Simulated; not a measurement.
# Zr2Se3S3: relaxation, part 2 of 3

This session takes Zr2Se3S3 and sets out to relax the crystal.

DFT PBE+D3(BJ), scalar-relativistic, plane waves, PAW.

## 3. Relaxing cell and atoms

input.yaml, as its differences from that of step 2:

```diff
@@ -17,3 +17,3 @@
 kpoints:
-  mp_grid: { grid: [4, 6, 2] }
+  mp_grid: { grid: [6, 8, 4] }
 hamiltonian:
@@ -22,3 +22,3 @@
 scf:
-  occupations: { method: gaussian, width: 0.1 }
+  occupations: { method: gaussian, width: 0.02 }
 output:
@@ -27 +27,10 @@
   eigenvalues: true
+  write_density: true
+  write_potential: true
+  elf: true
+  volumetric_format: npy
+relax:
+  adjacent_minimum: "off"
+  f_tol: 0.02
+  max_steps: 70
+  cell: { stress_tol: 0.1 }
```

Command:

```
$ dft run input.yaml --threads 2 --pin off --max-ram 5120MiB --backend cpu --events-out ev --progress --plain --runs-dir out
```

The program printed:

```text
Warning: RAYON_NUM_THREADS=2 ignored (pool sized by the plan → 2); use --threads N
Engine: dft, x86_64-unknown-linux-gnu
Pseudopotentials: kind: paw
Pseudopotential: Zr, paw, valence charge 12, recommended cutoff 420 eV (normal), Zr.paw
Pseudopotential: Se, paw, valence charge 16, recommended cutoff 420 eV (normal), Se.paw
Pseudopotential: S, paw, valence charge 6, recommended cutoff 420 eV (normal), S.paw
Functional definition: PBE
  parameter kappa = 0.804
  parameter beta = 0.06672455060314922
  exchange = pbe_x(kappa = kappa, mu = beta*pi^2/3)
  correlation = pbe_c(beta = beta)
Crystal: 8 atoms, lattice volume = 193.240 Å³
Basis set: ecut = 420 eV, 3767 PW (Γ), exchange–correlation on 80×50×144 points (8 copies of the dense FFT grid, shifted against one another)
Bands: 54, of which v1, the nominal top of the filled ones, is band 45 counted from 1 (44 counted from 0)
Symmetry: 2 space group operations
Space group: Pm (ITA 6), of the structure as read, at distance tolerance 5.8e-5 Å
k-points: 70 of 192 (time reversal used)
Non-local potential: Zr, projectors of the file, l = 0: 3, l = 1: 2, l = 2: 2, l = 3: 2
Non-local potential: Se, projectors of the file, l = 0: 2, l = 1: 2, l = 2: 3, l = 3: 1
Non-local potential: S, projectors of the file, l = 0: 2, l = 1: 2, l = 2: 2
PAW form: soft (Blöchl's): semilocal exchange-correlation on the pseudo side does not see the compensation charge
PAW one-centre angular grid: Zr, 590 points (default); XC on 64 Gauss nodes
PAW one-centre angular grid: Se, 590 points (default); XC on 64 Gauss nodes
PAW one-centre angular grid: S, 110 points (default); XC on 64 Gauss nodes
Initial density: superposition of atomic densities (neutral atoms: chi_scale 0, normalization atom), corrected by the library's trained network
Initial wavefunctions: pseudopotential atomic-orbital guess
Functional: x = pbe(κ = 0.804, μ = 0.2195149727645171), c = pbe(β = 0.06672455060314922)
SCF iter   1: F=—  HF=-27492.889053 eV  |F-HF|=—  |Δ(HF+E_count)|=         —  Δρ=3.84e-3  dr2=5.63e-2  ethr=1.77e-3  ⟨swp⟩=6.4  Hψ=14327  notcnv=0
preconditioner: auto → Resta (q_TF=auto, 2.402 Å⁻¹)  ε∞=5.6  [insulator: Δε(μ)=0.634 eV  Ē_g=8.223 eV  σ=0.020 eV  W_gap=1.00  n_scr=50 (ndim 8)  ℏωp=17.7 eV  f_vac=0.086  D(μ)=0.00/eV (n_scr^D=0)  ε∞_Penn≈5.6]
SCF iter   2: F=—  HF=-27492.885956 eV  |F-HF|=—  |Δ(HF+E_count)|=   3.10e-3  Δρ=2.05e-3  dr2=8.85e-3  ethr=6.26e-5  ⟨swp⟩=2.0  Hψ=4867  notcnv=0  defer=202
SCF iter   3: F=—  HF=-27492.888142 eV  |F-HF|=—  |Δ(HF+E_count)|=   2.19e-3  Δρ=6.62e-4  dr2=1.12e-3  ethr=9.83e-6  ⟨swp⟩=2.0  Hψ=5116  notcnv=0  defer=202
SCF iter   4: F=—  HF=-27492.888458 eV  |F-HF|=—  |Δ(HF+E_count)|=   3.16e-4  Δρ=1.67e-4  dr2=7.52e-5  ethr=1.24e-6  ⟨swp⟩=2.0  Hψ=4698  notcnv=0  defer=202
SCF iter   5: F=—  HF=-27492.888399 eV  |F-HF|=—  |Δ(HF+E_count)|=   5.87e-5  Δρ=5.85e-5  dr2=1.06e-5  ethr=8.35e-8  ⟨swp⟩=2.0  Hψ=5141  notcnv=0  defer=202
SCF iter   6: F=—  HF=-27492.888404 eV  |F-HF|=—  |Δ(HF+E_count)|=   4.50e-6  Δρ=2.52e-5  dr2=2.11e-6  ethr=1.18e-8  ⟨swp⟩=2.0  Hψ=6588  notcnv=0  defer=202
SCF iter   7: F=—  HF=-27492.888405 eV  |F-HF|=—  |Δ(HF+E_count)|=   8.94e-7  Δρ=7.86e-6  dr2=1.99e-7  ethr=2.35e-9  ⟨swp⟩=2.0  Hψ=6588  notcnv=0  defer=202
SCF iter   8: F=-27492.888405 eV  HF=-27492.888405 eV  |F-HF|=2.32e-8  |Δ(HF+E_count)|=   3.29e-7  Δρ=2.38e-6  dr2=2.11e-8  ethr=1.11e-10  ⟨swp⟩=14.0  Hψ=25372  notcnv=0
SCF 1 converged in 8 iterations: F = -27492.888405 eV  dr2 = 2.11e-8
relax step   1: F+E_penalty+E_count = -27492.88840517 eV  Δ(F+E_penalty+E_count) = +0.000e0 eV  max|allowed force component| = 1.877e-1 eV/Å  Δτ_max = 0.0000 Å  P = -2.728 GPa  Ω = 193.240 Å³  (8 SCF iters, dr2 threshold 1.00e-7 eV, accepted)
Crystal: 8 atoms, lattice volume = 168.686 Å³
Basis set: ecut = 420 eV, 3301 PW (Γ), exchange–correlation on 80×50×144 points (8 copies of the dense FFT grid, shifted against one another)
Initial density: handed on by an earlier stage of this run
Initial wavefunctions: those handed on with the density
iter 1 solved again at ethr=2.17e-3 eV; its pass at ethr=3.10e-3 eV (dr2=1.96e0 eV) is discarded
SCF iter   1: F=—  HF=-27493.226264 eV  |F-HF|=—  |Δ(HF+E_count)|=         —  Δρ=1.62e-2  dr2=1.96e0  ethr=2.17e-3  ⟨swp⟩=1.2  Hψ=17637  notcnv=0
preconditioner: auto → Resta (q_TF=auto, 2.457 Å⁻¹)  ε∞=6.1  [insulator: Δε(μ)=0.036 eV  Ē_g=8.432 eV  σ=0.020 eV  W_gap=0.78  n_scr=44 (ndim 8)  ℏωp=19.0 eV  f_vac=0.026  D(μ)=0.40/eV (n_scr^D=0)  ε∞_Penn≈6.1]
SCF iter   2: F=—  HF=-27492.921301 eV  |F-HF|=—  |Δ(HF+E_count)|=   3.05e-1  Δρ=6.70e-3  dr2=9.13e-2  ethr=2.17e-3  ⟨swp⟩=2.6  Hψ=5691  notcnv=0  defer=9
SCF iter   3: F=—  HF=-27492.900337 eV  |F-HF|=—  |Δ(HF+E_count)|=   2.10e-2  Δρ=3.16e-3  dr2=2.33e-2  ethr=1.01e-4  ⟨swp⟩=2.2  Hψ=5719  notcnv=0  defer=145
SCF iter   4: F=—  HF=-27492.897231 eV  |F-HF|=—  |Δ(HF+E_count)|=   3.11e-3  Δρ=8.33e-4  dr2=1.77e-3  ethr=2.59e-5  ⟨swp⟩=2.1  Hψ=5585  notcnv=0  defer=145
SCF iter   5: F=—  HF=-27492.897570 eV  |F-HF|=—  |Δ(HF+E_count)|=   3.39e-4  Δρ=3.35e-4  dr2=2.87e-4  ethr=1.97e-6  ⟨swp⟩=2.0  Hψ=6650  notcnv=0  defer=145
SCF iter   6: F=—  HF=-27492.897566 eV  |F-HF|=—  |Δ(HF+E_count)|=   3.37e-6  Δρ=1.16e-4  dr2=3.19e-5  ethr=3.18e-7  ⟨swp⟩=2.0  Hψ=6655  notcnv=0  defer=145
SCF iter   7: F=—  HF=-27492.897611 eV  |F-HF|=—  |Δ(HF+E_count)|=   4.48e-5  Δρ=3.82e-5  dr2=4.59e-6  ethr=3.55e-8  ⟨swp⟩=2.0  Hψ=5130  notcnv=0  defer=145
SCF iter   8: F=—  HF=-27492.897616 eV  |F-HF|=—  |Δ(HF+E_count)|=   4.38e-6  Δρ=1.41e-5  dr2=8.68e-7  ethr=8.89e-10  ⟨swp⟩=14.1  Hψ=34510  notcnv=0
SCF iter   9: F=-27492.897616 eV  HF=-27492.897616 eV  |F-HF|=2.74e-8  |Δ(HF+E_count)|=   3.59e-7  Δρ=6.68e-6  dr2=1.46e-7  ethr=8.89e-10  ⟨swp⟩=10.1  Hψ=29994  notcnv=0
SCF 2 converged in 9 iterations: F = -27492.897616 eV  dr2 = 1.46e-7
  Residual-converged pass: ⟨swp⟩=1.0  Hψ=4062  notcnv=0  max |occ|·‖R‖ = 7.1e-9 eV (tolerance 1.0e-8 eV)  dr2=1.46e-7  dr2_onsite=1.95e-8  max |Δocc| = 5.3e-14
relax step   2: F+E_penalty+E_count = -27492.89761599 eV  Δ(F+E_penalty+E_count) = -9.211e-3 eV  max|allowed force component| = 3.890e-1 eV/Å  Δτ_max = 0.1566 Å  P = +3.757 GPa  Ω = 168.686 Å³  energy of the carried Pulay correction = +2.154e-3 eV  (9 SCF iters, dr2 threshold 8.00e-7 eV, accepted)
Crystal: 8 atoms, lattice volume = 179.490 Å³
Basis set: ecut = 420 eV, 3487 PW (Γ), exchange–correlation on 80×50×144 points (8 copies of the dense FFT grid, shifted against one another)
iter 1 solved again at ethr=5.88e-4 eV; its pass at ethr=3.10e-3 eV (dr2=5.29e-1 eV) is discarded
SCF iter   1: F=—  HF=-27493.105371 eV  |F-HF|=—  |Δ(HF+E_count)|=         —  Δρ=7.63e-3  dr2=5.35e-1  ethr=5.88e-4  ⟨swp⟩=1.5  Hψ=17601  notcnv=0
preconditioner: auto → Resta (q_TF=auto, 2.432 Å⁻¹)  ε∞=5.7  [insulator: Δε(μ)=0.166 eV  Ē_g=8.484 eV  σ=0.020 eV  W_gap=1.00  n_scr=48 (ndim 8)  ℏωp=18.4 eV  f_vac=0.055  D(μ)=0.00/eV (n_scr^D=0)  ε∞_Penn≈5.7]
SCF iter   2: F=—  HF=-27493.019505 eV  |F-HF|=—  |Δ(HF+E_count)|=   8.59e-2  Δρ=2.52e-3  dr2=2.18e-2  ethr=5.88e-4  ⟨swp⟩=3.0  Hψ=5619  notcnv=0
SCF iter   3: F=—  HF=-27493.015188 eV  |F-HF|=—  |Δ(HF+E_count)|=   4.32e-3  Δρ=1.21e-3  dr2=4.76e-3  ethr=2.42e-5  ⟨swp⟩=2.1  Hψ=5519  notcnv=0  defer=18
SCF iter   4: F=—  HF=-27493.014850 eV  |F-HF|=—  |Δ(HF+E_count)|=   3.37e-4  Δρ=4.07e-4  dr2=5.00e-4  ethr=5.29e-6  ⟨swp⟩=2.1  Hψ=6606  notcnv=0  defer=18
SCF iter   5: F=—  HF=-27493.014805 eV  |F-HF|=—  |Δ(HF+E_count)|=   4.58e-5  Δρ=1.72e-4  dr2=7.97e-5  ethr=5.55e-7  ⟨swp⟩=2.0  Hψ=6772  notcnv=0  defer=18
SCF iter   6: F=—  HF=-27493.014865 eV  |F-HF|=—  |Δ(HF+E_count)|=   6.01e-5  Δρ=5.62e-5  dr2=7.62e-6  ethr=8.85e-8  ⟨swp⟩=2.0  Hψ=6772  notcnv=0  defer=18
SCF iter   7: F=—  HF=-27493.014878 eV  |F-HF|=—  |Δ(HF+E_count)|=   1.31e-5  Δρ=2.14e-5  dr2=1.68e-6  ethr=8.46e-9  ⟨swp⟩=2.0  Hψ=5138  notcnv=0  defer=18
SCF iter   8: F=-27493.014879 eV  HF=-27493.014879 eV  |F-HF|=1.13e-7  |Δ(HF+E_count)|=   1.66e-6  Δρ=8.65e-6  dr2=4.10e-7  ethr=8.89e-10  ⟨swp⟩=11.4  Hψ=31975  notcnv=0
SCF 3 converged in 8 iterations: F = -27493.014879 eV  dr2 = 4.10e-7
relax step   3: F+E_penalty+E_count = -27493.01487933 eV  Δ(F+E_penalty+E_count) = -1.173e-1 eV  max|allowed force component| = 9.194e-2 eV/Å  Δτ_max = 0.0486 Å  P = -0.313 GPa  Ω = 179.490 Å³  energy of the carried Pulay correction = +1.171e-3 eV  (8 SCF iters, dr2 threshold 8.00e-7 eV, accepted)
[... 13 lines left out ...]
relax step   4: F+E_penalty+E_count = -27493.00904477 eV  Δ(F+E_penalty+E_count) = +5.835e-3 eV  max|allowed force component| = 3.017e-1 eV/Å  Δτ_max = 0.0493 Å  P = -0.273 GPa  Ω = 177.249 Å³  energy of the carried Pulay correction = +1.371e-3 eV  (7 SCF iters, dr2 threshold 6.63e-7 eV, rejected (line search))
[... 15 lines left out ...]
relax step   5: F+E_penalty+E_count = -27493.02002015 eV  Δ(F+E_penalty+E_count) = -5.141e-3 eV  max|allowed force component| = 4.074e-2 eV/Å  Δτ_max = 0.0276 Å  P = -0.022 GPa  Ω = 177.653 Å³  energy of the carried Pulay correction = +1.334e-3 eV  (10 SCF iters, accepted)
[... 11 lines left out ...]
relax step   6: F+E_penalty+E_count = -27493.02030993 eV  Δ(F+E_penalty+E_count) = -2.898e-4 eV  max|allowed force component| = 5.602e-3 eV/Å  Δτ_max = 0.0068 Å  P = -0.003 GPa  Ω = 177.543 Å³  energy of the carried Pulay correction = +1.344e-3 eV  (5 SCF iters, dr2 threshold 1.04e-7 eV, accepted)
Basis set: ecut = 420 eV, 3471 PW (Γ), exchange–correlation on 72×50×128 points (8 copies of the dense FFT grid, shifted against one another)
Initial wavefunctions: pseudopotential atomic-orbital guess (no wavefunctions were taken with the density)
iter 1 solved again at ethr=4.17e-8 eV; its pass at ethr=3.10e-3 eV (dr2=3.75e-5 eV) is discarded
SCF iter   1: F=—  HF=-27493.019201 eV  |F-HF|=—  |Δ(HF+E_count)|=         —  Δρ=5.65e-5  dr2=6.75e-7  ethr=4.17e-8  ⟨swp⟩=3.0  Hψ=25818  notcnv=0
preconditioner: auto → Resta (q_TF=auto, 2.436 Å⁻¹)  ε∞=5.8  [insulator: Δε(μ)=0.334 eV  Ē_g=8.403 eV  σ=0.020 eV  W_gap=1.00  n_scr=48 (ndim 8)  ℏωp=18.5 eV  f_vac=0.045  D(μ)=0.00/eV (n_scr^D=0)  ε∞_Penn≈5.8]
SCF iter   2: F=—  HF=-27493.019143 eV  |F-HF|=—  |Δ(HF+E_count)|=   5.86e-5  Δρ=3.02e-5  dr2=2.43e-7  ethr=7.50e-10  ⟨swp⟩=2.0  Hψ=6791  notcnv=0
SCF iter   3: F=—  HF=-27493.019143 eV  |F-HF|=—  |Δ(HF+E_count)|=   6.34e-7  Δρ=8.46e-6  dr2=2.57e-8  ethr=2.70e-10  ⟨swp⟩=2.0  Hψ=6930  notcnv=0
SCF iter   4: F=—  HF=-27493.019144 eV  |F-HF|=—  |Δ(HF+E_count)|=   4.66e-8  Δρ=1.30e-6  dr2=1.99e-9  ethr=2.85e-11  ⟨swp⟩=2.0  Hψ=6440  notcnv=0
SCF iter   5: F=-27493.019144 eV  HF=-27493.019144 eV  |F-HF|=8.00e-11  |Δ(HF+E_count)|=  7.09e-10  Δρ=3.94e-7  dr2=2.74e-10  ethr=1.00e-12  ⟨swp⟩=7.0  Hψ=19087  notcnv=0
SCF 7 converged in 5 iterations: F = -27493.019144 eV  dr2 = 2.74e-10
relax step   7: F+E_penalty+E_count = -27493.01914353 eV  Δ(F+E_penalty+E_count) = +1.166e-3 eV  max|allowed force component| = 5.379e-3 eV/Å  Δτ_max = 0.0000 Å  P = -0.005 GPa  Ω = 177.543 Å³  stress off target by 1.56e-2 GPa  SCF on the basis re-selected at this cell (its energy is not comparable with the rows above)  (5 SCF iters)
basis re-selected at this cell: Δ(F+E_penalty+E_count) = +1.166e-3 eV, ΔP = -0.002 GPa vs the last step (what re-selecting the basis moved, of the pressure what is left beyond the Pulay correction that the steps carried, after the strain that the cell walked since its last selection, with what the two solves' SCF thresholds leave and, on support functions, any second-order correction that the steps lacked; it is no measure of the basis error at this ecutwfc). The dense FFT grid was sized anew with the basis: this SCF ran on 36×25×64 points, the steps before it on 40×25×72, so part of this shift can come from that change (see relax.cell in the input reference). This SCF's stress stands 1.56e-2 GPa from its target on what of the cell is left free (relax.cell.stress_tol is 1.00e-1 GPa) and its largest allowed force component is 5.38e-3 eV/Å (relax.f_tol is 2.00e-2 eV/Å): within both
SCF converged after 5 iterations
Free energy (F): -27493.019144 eV
Harris-Foulkes:  -27493.019144 eV  (|F-HF|=8.00e-11)
Internal energy: -27493.019144 eV  (E = F + TS)
E sigma→0 (E₀):  -27493.019144 eV
Fermi energy:    9.280693 eV
--- Per-component energies (eV) ---
  E_band       = -1383.187495
  E_kinetic    = 1346.568566
  E_local      = -11513.043930  (includes V_loc(G=0)·N_el)
  E_nonlocal   = -1544.281147
  E_hartree    = 5393.927411
  E_xc         = -931.103979
  E_vxc        = -943.794794  (∫ρ·V_xc dr)
  E_paw        = -13441.333238  (= ΣΔE_a)
  E_vpaw       = 483.509787  (= ΣTr[D̂ρ^β])
  E_aug_tail   = -0.001735  (compensation charges beyond the density's cutoff)
  E_ewald      = -6800.697488
  E_disp       = -3.053604  (pairwise vdW)
  E_smearing   = -0.000000  (= −TS)
  E_closure    = -0.000000  (closes the sum)
  Σ components = -27493.019144   (vs F -27493.019144, Δ=0.00e0)
--- Forces (eV/Å), atoms counted from 1 ---
  atom   1  Zr     0.00209018    -0.00000000    -0.00344469
  atom   2  Zr    -0.00076536    -0.00000000     0.00218432
  atom   3  Se     0.00268431    -0.00000000    -0.00185284
  atom   4  Se    -0.00229273    -0.00000000    -0.00044713
  atom   5  Se     0.00125574    -0.00000000     0.00143741
  atom   6  S     -0.00042644    -0.00000000    -0.00175260
  atom   7  S     -0.00537976     0.00000000     0.00322854
  atom   8  S      0.00283112     0.00000000     0.00064264
  max |Σ_I F_I| component: 4.36e-6 eV/Å
--- Stress (GPa, compression-positive) ---
        0.003776      -0.000000      -0.002430
       -0.000000      -0.015601      -0.000000
       -0.002430      -0.000000      -0.002090
  P = ⅓ Tr σ = -0.0046 GPa (-0.046 kbar)
--- Band table (eV; the first three rows and the last of 70) ---
  k-point 0: bands = ["-40.1651", "-40.1119", "-38.9983", "-38.9246", "-38.9196", "-38.7089", "-38.7063", "-37.9730", "-37.9699", "-37.9606", "-37.9597", "-37.9554", "-37.9540", "-37.9520", "-37.9414", "-37.9392", "-37.9333", "-18.3128", "-18.2419", "-18.2049", "-18.1428", "-18.1234", "-18.0726", "-6.4705", "-5.9242", "-4.1253", "-2.9539", "-2.0187", "-1.8195", "2.8001", "3.1067", "3.9763", "4.2872", "4.3264", "4.9203", "5.5058", "6.3653", "6.9891", "7.5009", "7.6815", "7.7330", "8.1071", "8.1216", "8.6714", "9.1136", "9.6488", "10.0396", "11.8029", "11.9256", "11.9638", "12.2934", "12.4522", "12.4885", "12.4912"]
  k-point 1: bands = ["-40.1651", "-40.1119", "-38.9983", "-38.9246", "-38.9196", "-38.7089", "-38.7063", "-37.9730", "-37.9699", "-37.9606", "-37.9597", "-37.9554", "-37.9540", "-37.9520", "-37.9414", "-37.9392", "-37.9333", "-18.3127", "-18.2419", "-18.2049", "-18.1428", "-18.1233", "-18.0726", "-6.4528", "-5.9532", "-4.1083", "-2.9539", "-2.0206", "-1.8195", "2.8349", "3.1233", "3.5498", "4.3215", "4.7799", "4.9182", "5.5042", "6.3898", "7.0068", "7.4304", "7.6557", "7.6846", "8.0947", "8.1102", "8.6554", "9.0719", "9.5650", "10.1103", "11.7528", "11.9027", "11.9921", "12.3489", "12.4087", "12.4742", "12.4761"]
  k-point 2: bands = ["-40.1651", "-40.1119", "-38.9983", "-38.9246", "-38.9196", "-38.7089", "-38.7063", "-37.9730", "-37.9699", "-37.9606", "-37.9597", "-37.9554", "-37.9540", "-37.9520", "-37.9414", "-37.9392", "-37.9333", "-18.3127", "-18.2420", "-18.2049", "-18.1428", "-18.1233", "-18.0726", "-6.4330", "-5.9839", "-4.0915", "-2.9538", "-2.0224", "-1.8196", "2.9163", "3.0904", "3.3271", "4.3222", "4.9161", "5.0705", "5.5026", "6.4775", "7.0247", "7.2174", "7.6398", "7.6877", "8.0690", "8.1139", "8.6497", "9.0297", "9.5162", "10.1493", "11.7115", "11.8974", "12.0213", "12.2865", "12.4380", "12.4449", "12.5332"]
  k-point 69: bands = ["-40.1553", "-40.1030", "-38.9982", "-38.9244", "-38.9200", "-38.7082", "-38.7056", "-37.9736", "-37.9696", "-37.9608", "-37.9593", "-37.9558", "-37.9532", "-37.9518", "-37.9417", "-37.9386", "-37.9324", "-18.4123", "-18.3405", "-18.2611", "-18.2010", "-18.1057", "-18.0584", "-5.9886", "-5.3875", "-3.1569", "-3.1351", "-2.6472", "-2.2779", "3.4110", "3.6506", "4.7460", "4.7773", "5.0593", "5.2258", "5.2943", "5.5226", "5.6681", "5.7819", "6.7613", "6.8007", "7.0688", "7.1192", "7.4547", "7.4946", "9.6956", "10.0927", "11.6684", "11.6913", "11.7970", "11.8690", "12.5260", "12.6710", "13.0651"]
--- Relaxed structure (6 steps of the walk, 5 accepted, 1 SCFs on fresh bases) ---
  F+E_penalty+E_count = -27493.01914353 eV   max|allowed force component| = 5.379e-3 eV/Å   (the final SCF, on the basis selected at the relaxed cell)
  cell:  # Å, volume = 177.5434 Å³
    - [5.275215947038476, 0.0, -0.029130751029771758]
    - [0.0, 3.678280330814917, 0.0]
    - [-1.0630059956265963, 0.0, 9.155836906109373]
  atoms:
    - { symbol: Zr, position: [0.7158865221833912, 0.49999999999999994, 0.33783259351666817] }
    - { symbol: Zr, position: [0.28251067966104687, 0.0, 0.66483931766441] }
    - { symbol: Se, position: [0.4643057398084986, 0.0, 0.1531986669932968] }
    - { symbol: Se, position: [0.23739479197418428, 0.49999999999999994, 0.44372932060045883] }
    - { symbol: Se, position: [0.7603864175176942, 0.0, 0.5594490360927015] }
    - { symbol: S, position: [0.12567738204659606, 0.49999999999999994, 0.8347200432926296] }
    - { symbol: S, position: [0.8935498430512138, 0.0, 0.17895537597427666] }
    - { symbol: S, position: [0.5202886237573756, 0.49999999999999994, 0.8272766458655578] }
```

Wall time 2.5 min (2 threads of Intel Xeon 6975P-C (Granite Rapids), shared host); peak memory 0.89 GiB.

Step by step:

| step | E - E(step 1) (eV/cell) | largest force component (eV/Å) | pressure (GPa) | volume (Å³) |
| --- | --- | --- | --- | --- |
| 1 | 0.0000 | 0.1877 | -2.73 | 193.24 |
| 2 | -0.0092 | 0.3890 | 3.76 | 168.69 |
| 3 | -0.1265 | 0.0919 | -0.31 | 179.49 |
| 4 | -0.1206 | 0.3017 | -0.27 | 177.25 |
| 5 | -0.1316 | 0.0407 | -0.02 | 177.65 |
| 6 | -0.1319 | 0.0056 | 0.00 | 177.54 |
| 7 | -0.1307 | 0.0054 | 0.00 | 177.54 |

Step 1 is the start. Step 7 repeats the geometry before it on a plane-wave basis chosen anew for that cell, so its energy need not be comparable with the rows above. Step 4 was tried and not accepted.

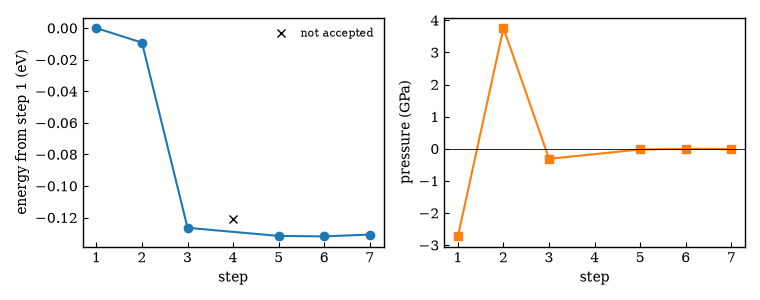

Energy and pressure along the relaxation.

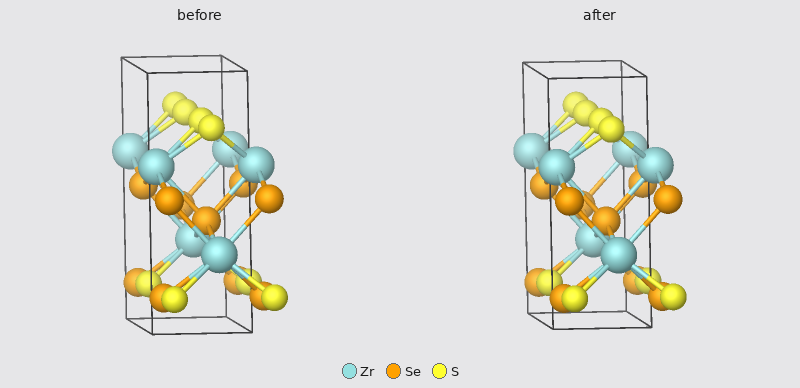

The structure before (left) and after (right) the relaxation, drawn at the same scale.

|  | before | after | change |
| --- | --- | --- | --- |
| a (Å) | 5.422 | 5.275 | -2.7 % |
| b (Å) | 3.731 | 3.678 | -1.4 % |
| c (Å) | 9.608 | 9.217 | -4.1 % |
| β (°) | 96.21 | 96.94 | +0.8 % |
| volume (Å³/atom) | 24.16 | 22.19 | -8.1 % |
| shortest distance (Å) | 2.079 | 2.091 | +0.6 % |
| space group (0.01 Å) | Pm | Pm | same |

The run keeps the 2 symmetry operations of the start, so it could not have lowered the symmetry.

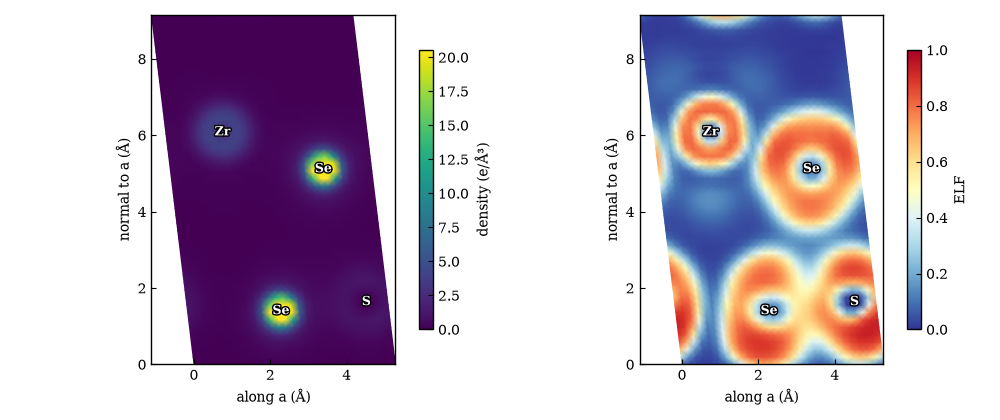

Density (left) and ELF (right) in a lattice plane of the grid's cell (edges 5.28 and 9.22 Å, at 0.000 of the third edge), which holds Zr and Se and S. Only atoms in the plane are labelled; the density scale stops at 20.54 e/Å³. Both are smooth fields of the valence electrons: close to the nuclei they are not physical.

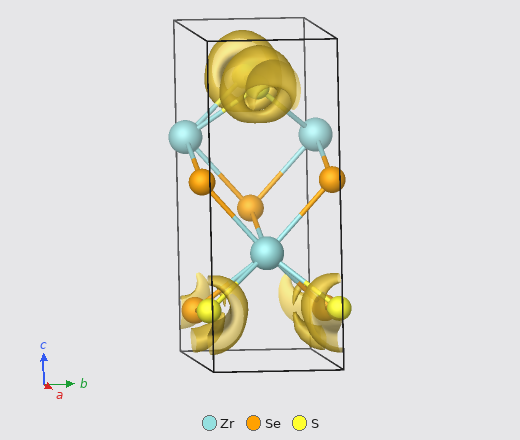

Surface of ELF = 0.85, drawn in one cell.

Maxima of ELF outside the ion cores: 0.94 beside S, off the lines to its neighbours, 0.9 Å from S; 0.91 on the S–Zr line, 0.9 Å from S; 0.89 beside Se, off the lines to its neighbours, 0.8 Å from Se.

[end of part 2 of 3]
